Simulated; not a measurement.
# Bilayer T-CdCl2 in a field along the normal: induced dipole (PBEsol)

A gate puts a field across bilayer T-CdCl2. How large is the induced dipole, and what happens to the gap?

All values are computed: unnamed code, PBEsol, plane waves, no spin–orbit coupling; sawtooth field with a dipole correction, atoms held at their zero-field places, cell area 12.84 Å². The field is the one in the vacuum. Energy changes count from the zero-field run.

```
field (V/Å)  dipole (e·Å)  energy change (meV)  gap on the path (eV)
       0.05         0.028                 -0.7                  3.68
        0.1         0.055                 -2.8                  3.66
        0.2             ?                    ?                     ?
        0.3         0.166                -24.8                  3.42
        0.4         0.221                -44.1                  3.26
```

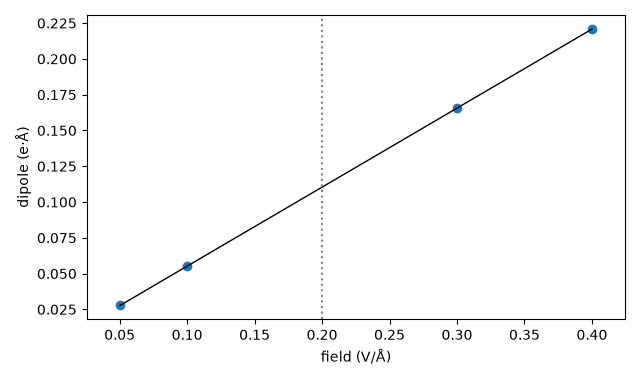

The shown rows (points), the fit (line) and the place of the withheld row (dotted).

**Fit.** A least-squares line through the shown values, as rounded, is dipole = 0.000 + 0.552 × field (V/Å); it misses them by 0.000 e·Å at most. The fit misses the rows by 0.000 e·Å on average, and their plain mean by 0.076 e·Å, so the fit does better. The slope is the electronic polarisability of the cell, α = 0.552 e·Å²/V. It also sets the energy, −αF²/2 for a sheet without a dipole of its own: -44.2 meV at 0.4 V/Å. From the weakest to the strongest field the gap on the path changes by -0.42 eV, since the field shifts the levels of one sheet against the other.

**The withheld row.** The prediction is 0.000 + 0.552 × (0.2) = 0.110 e·Å. The run gave dipole 0.110 e·Å, energy change -11.0 meV, gap on the path 3.56 eV. The miss in dipole is +0.000 e·Å, within the scatter of the fitted rows. The mean of the shown rows would have missed by -0.007 e·Å.

Ions don't move, so the lattice part of the screening is missing; semilocal functionals overestimate polarisabilities somewhat.

Wall times in the study that this comes from, which may hold more runs than are used here (CdCl2, 6 atoms, cutoff 420 eV), all on 4 threads of Arm Neoverse V1, shared host:

| run | level | k-mesh | runs | wall time |
| --- | --- | --- | --- | --- |
| relaxation of atoms | PBEsol+D3(BJ) | 6×6×1 | 1 | 5.2 s |
| SCF, states at listed k-points and DOS | PBEsol | 12×12×1 | 1 | 13 s |
| SCF and bands | PBEsol | 12×12×1 | 5 | 24 to 25 s each |

[Logs are printed without paths, hosts, clocks, repeated set-up lines and the standing remarks that a program may print on its own settings, such as how far it seeks lower states.]
